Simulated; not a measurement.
# The substitutional impurity Ge_Mg in MgF2 (P4_2/mnm) at charge +1, part 2 of 2

How does the lattice of MgF2 (P4_2/mnm) respond to Ge_Mg at charge +1, and which states lie at the filling edge? The model is a cell of 72 host atoms with 1 Mg taken out and 1 Ge put in.

Plane-wave PAW DFT, PBEsol; relaxation and single points of a defect supercell at fixed charge in a uniform background.

So far: Starting point; Geometry, PBEsol.

### Step 3. Levels and charges at this geometry

Level of this step: plane-wave PAW DFT, PBEsol; single point of a charged defect supercell on the structure relaxed with PBEsol; PAW set soft_1.

The relaxed structure is kept and the sampling changed to a 2×2×2 shifted mesh. This run also reports how far each state near the gap is spread, and the spin density at the nuclei.

The sampling is now a 2×2×2 shifted mesh.

qp1_M1.point/input.yaml

```yaml
crystal:
  checkpoint: "../qp1_M1.relax.run"
  host: checkpoint
total_charge: 1
basis:
  ecutwfc: 420
  xc_grid: 2
hamiltonian:
  xc: pbesol
  pseudopotentials: { kind: paw, paw: { folder: soft_1 }, xc_functional: pbe }
kpoints:
  mp_grid: { grid: [2, 2, 2], shift: [0.5, 0.5, 0.5] }
magnetization:
  spin_polarized: true
  initial_magnetization: 1
  spin_locking: { lock_magnetization: hard }
scf:
  occupations: { method: fermi_dirac, width: 0.01 }
  max_iter: 60
output:
  forces: true
  eigenvalues: true
  charged_corrections:
    epsilon: [2.03, 2.03, 2.06]
    static_epsilon: [5.73, 5.73, 4.84]
    defect_position: [0.5, 0.5, 0.666667]
  eigenstates: { localisation: true }
  populations: true
  efg: {}
checkpoint:
  read: "../qp1_M1.relax.run"
  write: "../qp1_M1.point.run"
  compress: false
  write_wavefunctions: false
  write_every: 100000
```

Command:

```sh
> dft run input.yaml --threads 4 --pin off --max-ram 15073MiB --backend cpu --events-out ev --progress --plain --runs-dir out
```

Numbers of over 12 decimals in the logs are rounded to 6 here.

The program printed:

```text
[...]
crystal.checkpoint: the structure is that of <dir>, a `relax` run, at its step 4: its result, under pbesol at a charge of 1 e; 72 atoms read, 0 with a starting moment; crystal.structure_sha256 for this input is
[...]
Crystal: 72 atoms, lattice volume = 791.292 Å³
Basis set: ecut = 420 eV, 15483 PW (Γ), exchange–correlation on 128×128×128 points (8 copies of the dense FFT grid, shifted against one another)
Bands: 362, of which v1, the nominal top of the filled ones, is band 290 counted from 1 (289 counted from 0)
Symmetry: 1 space group operations
[...]
k-points: 4 of 8 (time reversal used)
[...]
Stability of the state it starts from, as read at its close in the collinear treatment: not read negative (Ritz values of 1 − χ₀K, real part plus size of imaginary part, from 1.1 to 1.3, by its mixing steps under no symmetry); [...]
Starting moments: Σ|m| = 1 μB on 72 of 72 sites; this step starts from the density that it was given
[...]
iter 1 solved again at ethr=2.65e-8 eV; its pass at ethr=3.10e-3 eV (dr2=1.54e-4 eV) is discarded
[...]
SCF iter   4: F=-86772.169712 eV  HF=-86772.169712 eV  |F-HF|=1.16e-10  |Δ(HF+E_count)|=   2.28e-9  Δρ=4.33e-7 (↑4.33e-7 ↓4.29e-7)  dr2=2.32e-9  dr2_m=4.92e-10  M=1.000 μB ∫|m|=1.140 μB  ethr=8.64e-12  ⟨swp⟩=3.0  Hψ=6664  notcnv=0
SCF 1 converged in 4 iterations: F = -86772.169712 eV  dr2 = 2.32e-9
[...]
SCF converged after 4 iterations
Magnetization: 1.0000 μB (290.0000 up, 289.0000 down)
Absolute magnetization: 1.0455 μB (∫|ρ↑−ρ↓|, with the PAW one-centre terms)
[...]
Per-site moments (μB) at R_I (Å): [(1.9695369488651633e-5, 0.820251), (4.762252419447433e-6, 0.817617), (0.000430773, 0.817287), [... 69 left out ...]
Free energy (F): -86772.169712 eV
[...]
Internal energy: -86772.169712 eV  (E = F + TS)
E sigma→0 (E₀):  -86772.169712 eV
Fermi energy:    5.661061 (↑ 7.653794, ↓ 4.097786) eV
[...]
--- Forces (eV/Å), atoms counted from 1 ---
  atom   1  Mg     0.00045649     0.00077240    -0.00039061
  atom   2  Mg    -0.00004899    -0.00068755     0.00065257
  [... 12 atoms left out ...]
  atom  15  F     -0.00023112    -0.00025701     0.00043302
  [... 12 atoms left out ...]
  atom  28  F     -0.00367028     0.00416077     0.00002514
  [... 5 atoms left out ...]
  atom  34  F     -0.00418036     0.00408056     0.00025376
  [... 13 atoms left out ...]
  atom  48  F      0.00343658    -0.00403813     0.00137289
  [... 2 atoms left out ...]
  atom  51  F     -0.00165491     0.00033214    -0.00004462
  [... 2 atoms left out ...]
  atom  54  F      0.00389336    -0.00394246    -0.00158790
  [... 1 atom left out ...]
  atom  56  Mg    -0.00015389    -0.00021584    -0.00830806
  [... 5 atoms left out ...]
  atom  62  Mg     0.00018339    -0.00008687     0.00854550
  [... 5 atoms left out ...]
  atom  68  Ge    -0.00057118     0.00002509    -0.00016404
  [... 2 atoms left out ...]
  atom  71  F      0.00091613     0.00097226    -0.00009869
  [... 1 atom left out ...]
  max |Σ_I F_I| component: 7.34e-6 eV/Å
--- PAW observables at the nuclei: V_zz in 10²¹ V/m², potentials from the cell's mean, atoms counted from 1 ---
  [... 28 lines on atoms farther from the defect left out ...]
  atom  15  F  V_zz =    +9.803223   η = 0.6258   by run symmetry: allowed
            electrostatic potential = -734.644258 V   contact ρ = 3116.721327 e/Å³   contact ρ_s (e/Å³): all electrons +1.117716, valence +1.318699
  [... 24 lines on atoms farther from the defect left out ...]
  atom  28  F  V_zz =    +8.709852   η = 0.8738   by run symmetry: allowed
[...]
atom  34  F  V_zz =    +8.709884   η = 0.8737   by run symmetry: allowed
[...]
atom  48  F  V_zz =    +8.695122   η = 0.8760   by run symmetry: allowed
[...]
atom  51  F  V_zz =    -4.739738   η = 0.3197   by run symmetry: allowed
[...]
atom  54  F  V_zz =    +8.695824   η = 0.8758   by run symmetry: allowed
[...]
atom  56  Mg V_zz =    +0.801665   η = 0.5185   by run symmetry: allowed
[...]
atom  62  Mg V_zz =    +0.801482   η = 0.5183   by run symmetry: allowed
[...]
atom  68  Ge V_zz =    +2.475270   η = 0.3360   by run symmetry: allowed
[...]
atom  71  F  V_zz =    +9.806370   η = 0.6255   by run symmetry: allowed
[...]
F Makov-Payne    = n/a  (the rows are of the electrons' constant alone; dft place-levels tells what screens the charge)
[...]
--- Band table (eV; the first three rows and the last of 8) ---
[...]
[... further k-points left out ...]
--- Löwdin populations: 72 sites ---
  site symbol       q [e]    m [muB]
     0     Mg      8.3422     0.0000
     1     Mg      8.3412     0.0000
  [... 12 atoms left out ...]
    14      F      7.5766     0.0758
  [... 12 atoms left out ...]
    27      F      7.5802     0.0750
  [... 5 atoms left out ...]
    33      F      7.5802     0.0750
  [... 13 atoms left out ...]
    47      F      7.5804     0.0752
  [... 2 atoms left out ...]
    50      F      7.7729     0.0005
  [... 2 atoms left out ...]
    53      F      7.5804     0.0752
  [... 1 atom left out ...]
    55     Mg      8.3402     0.0043
  [... 5 atoms left out ...]
    61     Mg      8.3402     0.0043
  [... 5 atoms left out ...]
    67     Ge     12.7071     0.4913
  [... 2 atoms left out ...]
    70      F      7.5765     0.0758
  [... 1 atom left out ...]
  spilling = 0.004212 (of n_electrons = 579.000000)
```

It took 3 min on 4 threads of Arm Neoverse V1, shared host; peak memory 5.4 GiB.

Under PBEsol at a 2×2×2 shifted mesh the largest force component on this structure is 0.01 eV/Å.

From eigenstates.tsv, first k-point; energies on the run's zero. The participation number counts the atoms that a state is spread over, of 72; bands count from 0.

```
spin  band  energy (eV)  occupation  participation  largest share on  share
down   283        1.994        1.00           31.3               F17   0.07
down   284        1.999        1.00           26.0               F33   0.06
down   285        2.066        1.00           36.4               F69   0.04
down   286        2.069        1.00           24.9               F60   0.06
down   287        2.089        1.00           21.8               F41   0.06
down   288        2.270        1.00           38.0               F40   0.04
down   289        5.924        0.00            5.3              Ge68   0.37
down   290        9.970        0.00           70.2              Ge68   0.02
down   291       10.616        0.00           14.1              Ge68   0.22
down   292       10.884        0.00           42.8              Ge68   0.08
down   293       11.387        0.00           53.9               F11   0.04
  up   284        1.997        1.00           26.0               F33   0.06
  up   285        2.064        1.00           36.2               F69   0.05
  up   286        2.068        1.00           24.7               F60   0.06
  up   287        2.087        1.00           21.8               F41   0.06
  up   288        2.268        1.00           37.7               F40   0.04
  up   289        5.399        1.00            5.4              Ge68   0.36
  up   290        9.943        0.00           69.9              Ge68   0.02
  up   291       10.297        0.00            7.6              Ge68   0.32
  up   292       10.770        0.00           27.1              Ge68   0.13
  up   293       11.268        0.00           11.3              Ge68   0.24
  up   294       11.383        0.00           43.0              Ge68   0.09
```

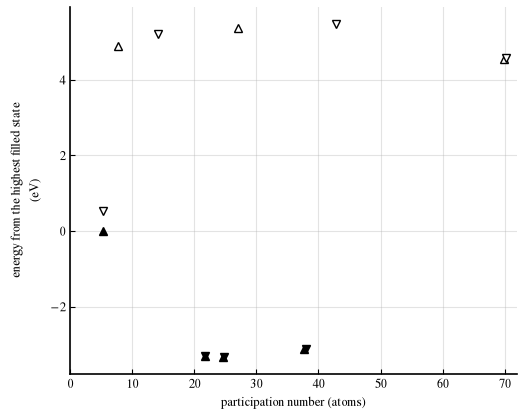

States next to the filling edge at the first k-point: energy against spread. Filled marks are occupied, open marks empty; triangles up and down are the spins.

Under PBEsol at the first k-point of a 2×2×2 shifted mesh, the highest filled state is spin up, spread over 5 of 72 atoms, and the lowest empty one, 0.52 eV above it, is spin down, spread over 5 of 72 atoms.

Löwdin populations of the atoms near the centre, and their excess over far atoms of the same element, which can also hold differences between inequivalent host sites (the log counts sites from 0):

```
atom  distance from the centre (Å)  electrons  excess
Ge68                          0.00     12.707       -
 F71                          1.98      7.576  -0.198
 F15                          1.99      7.577  -0.198
 F48                          2.00      7.580  -0.194
 F28                          2.00      7.580  -0.194
 F54                          2.00      7.580  -0.194
 F34                          2.01      7.580  -0.194
Mg62                          3.12      8.340  -0.002
```

The largest moments in the atoms' spheres: Ge68 0.24, F15 0.08, F71 0.08, F48 0.08, F54 0.08, F28 0.08 μB.

Isotropic hyperfine couplings from the contact spin densities (Fermi contact term with core polarisation, no dipolar part), the largest:

```
atom  isotope  distance from the centre (Å)  contact spin density (e/Å³)  A (MHz)
Ge68     73Ge                          0.00                         70.8  -1641.9
 F15      19F                          1.99                         1.12    696.9
 F71      19F                          1.98                         1.12    696.4
 F48      19F                          2.00                         1.00    623.9
 F54      19F                          2.00                         1.00    623.8
 F34      19F                          2.01                        0.999    622.7
 F28      19F                          2.00                        0.999    622.6
 F17      19F                          4.56                       0.0289     18.0
 F69      19F                          4.56                       0.0288     18.0
 F42      19F                          4.77                       0.0118      7.4
```

From the caveats of place-levels on the PBEsol run of this state at a 2×2×2 shifted mesh, each cut to its opening words:

- charge +1 (1 μB): its alignment with the host at atomic sites is doubtful: the mean over the far sites moves by +0.0639 eV from their farther parts to their nearer, more than [...]
- charge +1 (1 μB): its displacements don't fall off away from the defect: farther atoms stand 0.016 Å off the host's places
- charge +1 (1 μB): flagged: stability check not made

### Step 4. Results

| Property | Result |
| --- | --- |
| charge | +1 |
| total moment | 1.00 μB, locked in the input |
| energy gained in the first finished relaxation of this state as set up | 1.05 eV, from the randomly displaced start |
| largest displacement from the ideal sites | 0.07 Å |
| neighbours of Ge68 | F 1.98, F 1.99, F 2.00, F 2.00, F 2.00, F 2.00 Å |
| move of Ge68 off its site | 0.00 Å |
| highest filled state at the first k-point | spin up, spread over 5 of 72 atoms |
| lowest empty state at the first k-point | 0.52 eV above it, spin down, spread over 5 of 72 atoms |
| largest moment in an atom's sphere | 0.24 μB on Ge68 |
| largest contact hyperfine coupling | -1642 MHz (73Ge, Ge68) |

In words: At charge +1 the cell relaxes by 1.05 eV from its start (a figure that depends in part on that start) in its first finished relaxation; after the last one (PBEsol) atoms stand up to 0.07 Å from the ideal sites; at the first k-point the highest filled state is spread over 5 of 72 atoms and the lowest empty one lies 0.52 eV above it. place-levels (PBEsol) holds charge +1 at 1 μB, and puts (+2/+1) at 2.96 eV (no change of the lowest state) and (+1/0) at 2.53 eV (no change of the lowest state) above the valence top, with a gap of 6.89 eV. The energy fell by 1.046 eV from the randomly displaced start; against the sites as typed, Mg7 ends farthest off, by 0.07 Å, once the mean shift is taken out. Against a neutral run at the same places, place-levels reads the difference in charge as narrow (1.27 Å where it is widest against the cell, wide from 1.59 Å); the carrier so read can be that of either run. Limits: PBEsol makes the gap too small and tends to spread out bound carriers.

[Logs are printed without paths, hosts, clocks, repeated set-up lines and the standing remarks that a program may print on its own settings, such as how far it seeks lower states.]

[Hosts, paths, dates, database ids (printed as entryN), source tags and the programs' standing remarks are cut or masked in the printed files.]

[A defect's name tells the site on which it was built; relaxed atoms can leave that site.]

[For some hosts the program warned that the k-mesh of the response run may be too coarse for force constants and the static dielectric constant; such warnings are not shown here.]
